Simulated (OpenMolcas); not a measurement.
Multiconfigurational calculation for Cu³⁺

System: Cu³⁺, among 4 point charges of −1 e at 2.04 Å, square (D4h), whose field is part of the energies.
Method: state-averaged CASSCF, active space 8 electrons in the shell 3d, basis ANO-RCC-VDZP, DKH2 scalar Hamiltonian, spin-orbit coupling by RASSI with atomic mean-field integrals (OpenMolcas).

## The input
```
&GATEWAY
Coord
1

Cu 0.0 0.0 0.0
Basis=ANO-RCC-VDZP
Group=XYZ
NoMove
AngMom=0.0 0.0 0.0
AMFI
XField
2 Angstrom 0
2.040000 0.000000 0.000000 -1.000000
0.000000 2.040000 0.000000 -1.000000
&SEWARD
&RASSCF
FileOrb=start.orb
Symmetry=1
Spin=3
nActEl=8 0 0
Inactive=3 6
Ras2=5 0
CIRoot=10 10 1
SDav=10
CIMx=300
Iter=120 100
PrWF=0.3
OrbListing=Nothing
MaxOrb=0
>>> COPY $Project.JobIph JOB001
&RASSCF
FileOrb=start.orb
Symmetry=1
Spin=1
nActEl=8 0 0
Inactive=3 6
Ras2=5 0
CIRoot=15 15 1
SDav=15
CIMx=300
Iter=120 100
PrWF=0.3
OrbListing=Nothing
MaxOrb=0
>>> COPY $Project.JobIph JOB002
&RASSI
NrOfJobIphs=2 10 15
1 2 3 4 5 6 7 8 9 10
1 2 3 4 5 6 7 8 9 10 11 12 13 14 15
IphNames
JOB001
JOB002
EJob
SpinOrbit
DIPRint=1.0
SOCoupling=1000.0
Subsets=2
Property=9
'ANGMOM' 1 'ANGMOM' 2 'ANGMOM' 3 'MLTPL  1' 1 'MLTPL  1' 2 'MLTPL  1' 3
'AMFI' 1 'AMFI' 2 'AMFI' 3
SOProperty=3
'ANGMOM' 1 'ANGMOM' 2 'ANGMOM' 3
```

The file start.orb holds starting orbitals from an earlier step. A driver script formed the levels outside the program, from RASSI's spin-orbit matrix and the active-space energies, averaged over the components of each term or state.

Hardware: 1 CPU thread, shared host.

## Log (extracts)
```
--- SEWARD ---
Basis set label: CU.ANO-RCC...5S4P2D1F.

      Electronic valence basis set:
      ------------------
      Associated Effective Charge  29.000000 au
      Associated Actual Charge     29.000000 au
      Nuclear Model: Point charge

      Shell  nPrim  nBasis  Cartesian Spherical Contaminant
         s      21       5        X
         p      15       4        X
         d      10       2                 X
         f       6       1                 X
                  Relativistic Douglas-Kroll-Hess integrals:
                    - DKH order of Hamiltonian: 2
                    - DKH order of Properties : 0
                  Atomic mean-field integrals
--- RASSCF ---
Wave function specifications:
      -----------------------------

      Number of closed shell electrons          18
      Number of electrons in active shells       8
      Max number of holes in RAS1 space          0
      Max nr of electrons in RAS3 space          0
      Number of inactive orbitals                9
      Number of active orbitals                  5
      Number of secondary orbitals              20
      Spin quantum number                      1.0
      State symmetry                             1
Orbital specifications:
      -----------------------

      Symmetry species                           1   2
                                                ag  au
      Frozen orbitals                            0   0
      Inactive orbitals                          3   6
      Active orbitals                            5   0
      RAS1 orbitals                              0   0
      RAS2 orbitals                              5   0
      RAS3 orbitals                              0   0
      Secondary orbitals                         7  13
      Deleted orbitals                           0   0
      Number of basis functions                 15  19
      Number of CSFs                            10
      Number of root(s) required                10
      Iter CI   SX   CI       RASSCF       Energy    max ROT     max BLB   max BLB  Level Ln srch  Step   QN
          iter iter root      energy       change     param      element    value   shift minimum  type update
 Nr of preliminary CI iterations:   1
      Total energies have been shifted. Add                -1000.00 au
        1   1    6    0  -653.57883247    0.00E+00  -1.51E-01*   8  15 1  7.82E-01*  0.00   0.00    SX    NO
        2   1    7    0  -653.88744766   -3.09E-01* -8.09E-02    6  12 2  4.88E-01*  0.00   0.00    SX    NO
        3   1    6    0  -653.93341349   -4.60E-02* -6.53E-02    5  11 2 -2.86E-01*  0.00   0.00    SX    NO
        4   1    6    0  -653.96031437   -2.69E-02* -5.11E-02    6  12 2  2.32E-01*  0.00   0.00    SX    NO
        5   1    6    0  -653.97156451   -1.13E-02* -2.08E-02    4  10 2 -1.84E-01*  0.00   0.55    LS   YES
        6   1    6    0  -653.99561643   -2.41E-02* -2.58E-03    8  15 1  1.70E-02*  0.00   1.11    QN   YES
        7   1    4    0  -653.99584708   -2.31E-04* -7.56E-05    6  12 2  1.18E-03*  0.00   0.97    QN   YES
        8   1    4    0  -653.99584753   -4.48E-07* -1.32E-05    6  12 2  1.03E-04*  0.00   1.05    QN   YES
        9   1    3    0  -653.99584753   -4.08E-09  -2.23E-06    8  15 1  6.67E-06   0.00   1.09    QN   YES
      Convergence after  9 iterations
       10   1    3    0  -653.99584753   -4.50E-11  -2.23E-06    5  11 2 -5.76E-07   0.00   1.09    QN   YES
      Natural orbitals and occupation numbers for root  1
      sym 1:   1.714892   1.714892   2.000000   1.285108   1.285108
      Natural orbitals and occupation numbers for root  2
      sym 1:   1.714892   1.285108   2.000000   1.714892   1.285108
      Natural orbitals and occupation numbers for root  3
      sym 1:   2.000000   2.000000   1.000000   2.000000   1.000000
::    RASSCF root number  1 Total energy:  -1654.03170525
::    RASSCF root number  2 Total energy:  -1654.03170525
::    RASSCF root number  3 Total energy:  -1654.03003206
::    RASSCF root number  4 Total energy:  -1654.02437194
::    RASSCF root number  5 Total energy:  -1654.02274108
::    RASSCF root number  6 Total energy:  -1654.02274108
::    RASSCF root number  7 Total energy:  -1654.02271028
::    RASSCF root number  8 Total energy:  -1653.93839222
::    RASSCF root number  9 Total energy:  -1653.91703809
::    RASSCF root number 10 Total energy:  -1653.91703809
--- RASSCF ---
Wave function specifications:
      -----------------------------

      Number of closed shell electrons          18
      Number of electrons in active shells       8
      Max number of holes in RAS1 space          0
      Max nr of electrons in RAS3 space          0
      Number of inactive orbitals                9
      Number of active orbitals                  5
      Number of secondary orbitals              20
      Spin quantum number                      0.0
      State symmetry                             1
Orbital specifications:
      -----------------------

      Symmetry species                           1   2
                                                ag  au
      Frozen orbitals                            0   0
      Inactive orbitals                          3   6
      Active orbitals                            5   0
      RAS1 orbitals                              0   0
      RAS2 orbitals                              5   0
      RAS3 orbitals                              0   0
      Secondary orbitals                         7  13
      Deleted orbitals                           0   0
      Number of basis functions                 15  19
      Number of CSFs                            15
      Number of root(s) required                15
      Iter CI   SX   CI       RASSCF       Energy    max ROT     max BLB   max BLB  Level Ln srch  Step   QN
          iter iter root      energy       change     param      element    value   shift minimum  type update
 Nr of preliminary CI iterations:   1
      Total energies have been shifted. Add                -1000.00 au
        1   1    5    0  -653.89912219    0.00E+00  -2.76E-03    8  15 1 -1.09E-02*  0.00   0.00    SX    NO
        2   1    5    0  -653.89920041   -7.82E-05*  1.77E-03    5  11 2 -1.10E-02*  0.00   0.00    SX    NO
        3   1    5    0  -653.89921981   -1.94E-05*  1.57E-03    5  11 2  7.73E-03*  0.00   0.00    SX    NO
        4   1    5    0  -653.89923271   -1.29E-05*  1.32E-03    5  11 2 -6.76E-03*  0.00   0.00    SX    NO
        5   1    5    0  -653.89924200   -9.29E-06*  6.01E-04    5  11 2  5.68E-03*  0.00   0.54    LS   YES
        6   1    3    0  -653.89926509   -2.31E-05*  3.09E-06    8  15 1 -1.87E-05   0.00   1.00    QN   YES
        7   1    3    0  -653.89926509   -4.00E-10  -4.34E-07    5  11 2 -2.50E-06   0.00   1.06    QN   YES
      Convergence after  7 iterations
        8   1    3    0  -653.89926509   -6.37E-12  -4.34E-07    6  10 2 -3.10E-07   0.00   1.06    QN   YES
      Natural orbitals and occupation numbers for root  1
      sym 1:   1.142321   1.844718   1.844718   1.637567   1.530676
      Natural orbitals and occupation numbers for root  2
      sym 1:   1.434001   2.000000   1.565999   1.565999   1.434001
      Natural orbitals and occupation numbers for root  3
      sym 1:   1.434001   1.565999   2.000000   1.565999   1.434001
::    RASSCF root number  1 Total energy:  -1653.95120893
::    RASSCF root number  2 Total energy:  -1653.94619245
::    RASSCF root number  3 Total energy:  -1653.94619245
::    RASSCF root number  4 Total energy:  -1653.94048065
::    RASSCF root number  5 Total energy:  -1653.93691013
::    RASSCF root number  6 Total energy:  -1653.91789980
::    RASSCF root number  7 Total energy:  -1653.91742483
::    RASSCF root number  8 Total energy:  -1653.90109418
::    RASSCF root number  9 Total energy:  -1653.90109418
::    RASSCF root number 10 Total energy:  -1653.88997619
::    RASSCF root number 11 Total energy:  -1653.88847061
::    RASSCF root number 12 Total energy:  -1653.88293692
::    RASSCF root number 13 Total energy:  -1653.88293692
::    RASSCF root number 14 Total energy:  -1653.88097863
::    RASSCF root number 15 Total energy:  -1653.70517943
--- RASSI ---
SPIN-FREE ENERGIES:
  (Shifted by EMIN (a.u.) =      -1654.0317052518)

 SF State       Relative EMIN(au)   Rel lowest level(eV)    D:o, cm**(-1)      L_eff

     1             0.0000000000        0.0000000000              0.0000         3.0
     2             0.0000000000        0.0000000000              0.0000         3.0
     3             0.0016731901        0.0455298209            367.2228         3.0
     4             0.0073333095        0.1995495171           1609.4754         3.0
     5             0.0089641686        0.2439274553           1967.4076         3.0
     6             0.0089641686        0.2439274553           1967.4076         3.0
     7             0.0089949674        0.2447655311           1974.1671         3.0
    11             0.0804963233        2.1904165440          17666.9009         2.1
    12             0.0855127985        2.3269217897          18767.8899         2.0
    13             0.0855127985        2.3269217897          18767.8899         2.0
    14             0.0912246018        2.4823478743          20021.4858         2.1
     8             0.0933130337        2.5391770031          20479.8437         1.1
    15             0.0947951236        2.5795067216          20805.1248         2.0
    16             0.1138054562        3.0968042264          24977.4106         4.0
    17             0.1142804231        3.1097287334          25081.6537         4.0
     9             0.1146671660        3.1202525427          25166.5340         1.0
    10             0.1146671660        3.1202525427          25166.5340         1.0
    18             0.1306110697        3.5541082656          28665.8164         4.0
    19             0.1306110697        3.5541082656          28665.8164         4.0
    20             0.1417290605        3.8566442065          31105.9333         4.0
    21             0.1432346404        3.8976131224          31436.3699         4.0
    22             0.1487683316        4.0481925316          32650.8747         4.0
    23             0.1487683316        4.0481925316          32650.8747         4.0
    24             0.1507266202        4.1014802786          33080.6694         4.0
    25             0.3265258264        8.8852203813          71664.1354         0.0
     Dipole printing threshold changed to   1.00000000E+00
Eigenvalues of complex Hamiltonian:
   -----------------------------------
  (Shifted by EMIN (a.u.) =      -1654.0317052518)

 SO State       Relative EMIN(au)   Rel lowest level(eV)    D:o, cm**(-1)     J-value

     1            -0.0064273750        0.0000000000              0.0000         1.7
     2            -0.0063366134        0.0024697488             19.9199         1.6
     3            -0.0044075615        0.0549619249            443.2978         2.9
     4            -0.0044075615        0.0549619249            443.2978         2.9
     5            -0.0033528120        0.0836631218            674.7886         3.4
     6             0.0016166734        0.2188897068           1765.4645         3.5
     7             0.0020278127        0.2300773787           1855.6992         3.7
     8             0.0020278127        0.2300773787           1855.6992         3.7
     9             0.0024660032        0.2420011497           1951.8709         3.9
    10             0.0034919683        0.2699190805           2177.0442         1.7
    11             0.0034919683        0.2699190805           2177.0442         1.7
    12             0.0044826241        0.2968761998           2394.4680         2.1
    13             0.0085573908        0.4077562493           3288.7759         1.1
    14             0.0091256618        0.4232196918           3413.4970         2.5
    15             0.0094101921        0.4309621554           3475.9442         2.8
    16             0.0094101921        0.4309621553           3475.9442         2.8
    17             0.0108302169        0.4696029973           3787.6036         3.0
    18             0.0138268214        0.5511447600           4445.2823         1.4
    19             0.0155374230        0.5976926018           4820.7159         1.8
    20             0.0155374230        0.5976926018           4820.7159         1.8
    21             0.0165276744        0.6246387141           5038.0510         2.0
    22             0.0792525148        2.3314685735          18804.5622         2.0
    23             0.0831630742        2.4378803176          19662.8308         1.8
    24             0.0831630742        2.4378803176          19662.8308         1.8
    25             0.0900881507        2.6263212486          21182.7094         1.1
    26             0.0932051333        2.7111386642          21866.8080         1.0
    27             0.0946043458        2.7492131771          22173.8997         1.8
    28             0.0956456406        2.7775482530          22402.4375         1.5
    29             0.0956456406        2.7775482530          22402.4375         1.5
    30             0.1139602489        3.2759141323          26422.0294         1.6
    31             0.1141364690        3.2807093253          26460.7052         1.1
    32             0.1143885987        3.2875701236          26516.0413         1.5
    33             0.1145524443        3.2920285894          26552.0012         1.0
    34             0.1152948655        3.3122308996          26714.9439         1.3
    35             0.1152948655        3.3122308996          26714.9439         1.3
    36             0.1168377430        3.3542147364          27053.5663         1.0
    37             0.1170958605        3.3612384719          27110.2166         0.9
    38             0.1307565436        3.7329645945          30108.3900         2.9
    39             0.1307565436        3.7329645945          30108.3900         2.9
    40             0.1419127631        4.0365407935          32556.8971         3.5
    41             0.1433916658        4.0767837845          32881.4787         3.5
Weights of the five most important spin-orbit-free states for each spin-orbit state.

 SO State  Total energy (au)           Spin-free states, spin, and weights
 -------------------------------------------------------------------------------------------------------
    1        -0.006427       2 1.0  0.4910    1 1.0  0.4910    7 1.0  0.0068    5 1.0  0.0049    6 1.0  0.0049
    2        -0.006337       1 1.0  0.4900    2 1.0  0.4900    6 1.0  0.0093    5 1.0  0.0093   16 0.0  0.0013
    3        -0.004408       3 1.0  0.4280    2 1.0  0.2593    1 1.0  0.1959    4 1.0  0.1016    7 1.0  0.0097
    4        -0.004408       3 1.0  0.4280    1 1.0  0.2593    2 1.0  0.1959    4 1.0  0.1016    7 1.0  0.0097
    5        -0.003353       3 1.0  0.6024    1 1.0  0.1282    2 1.0  0.1282    6 1.0  0.0702    5 1.0  0.0702
    6         0.001617       4 1.0  0.5023    6 1.0  0.2482    5 1.0  0.2482   20 0.0  0.0009   14 0.0  0.0002
    7         0.002028       6 1.0  0.3409    7 1.0  0.2675    4 1.0  0.2602    5 1.0  0.0886    2 1.0  0.0198
    8         0.002028       5 1.0  0.3409    7 1.0  0.2675    4 1.0  0.2602    6 1.0  0.0886    1 1.0  0.0198
    9         0.002466       7 1.0  0.5600    5 1.0  0.2194    6 1.0  0.2194   24 0.0  0.0008   11 0.0  0.0003
   10         0.003492       3 1.0  0.3978    1 1.0  0.3920    2 1.0  0.1047    5 1.0  0.0660    6 1.0  0.0192
   11         0.003492       3 1.0  0.3978    2 1.0  0.3920    1 1.0  0.1047    6 1.0  0.0660    5 1.0  0.0192
   12         0.004483       2 1.0  0.4421    1 1.0  0.4421    4 1.0  0.0606    6 1.0  0.0267    5 1.0  0.0267
```

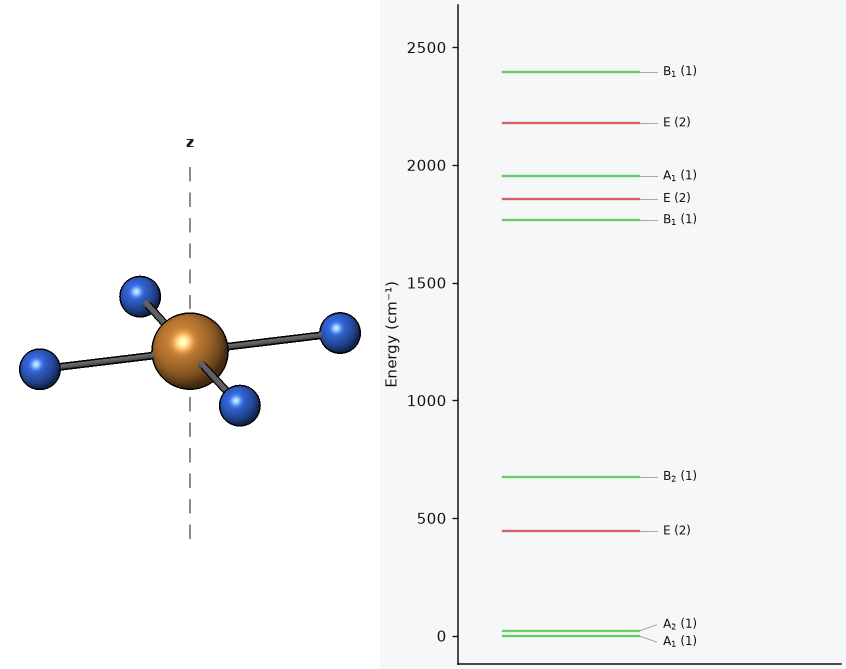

Figure 1. Cu³⁺ (3d⁸) among 4 point charges of −1 e at 2.04 Å, arranged as: square (D4h), with its levels. Labels give the representation in O, Td, D4 or D3 as the site allows (double group for half-integer spin) where it could be assigned and, in brackets, the degeneracy; spin-free states, where drawn, share the zero of the spin-orbit levels. The ground level is A₁, non-degenerate, 100 % from states of spin multiplicity 3. The next level lies at 20 cm⁻¹ (A₂).

## Key numbers

- outcome: converged
- energy of the lowest spin-free term: −1654.03171 hartree
- energy of the lowest spin-orbit level: −1654.03813 hartree
- largest spread among components of a term: 0.0 cm⁻¹
- wall time: 3.4 s

## Remarks

Without dynamic correlation the splittings between terms come out too large, often by 20 to 50 %. Caveats: point charges lack covalency, field too small at true ligand charges.
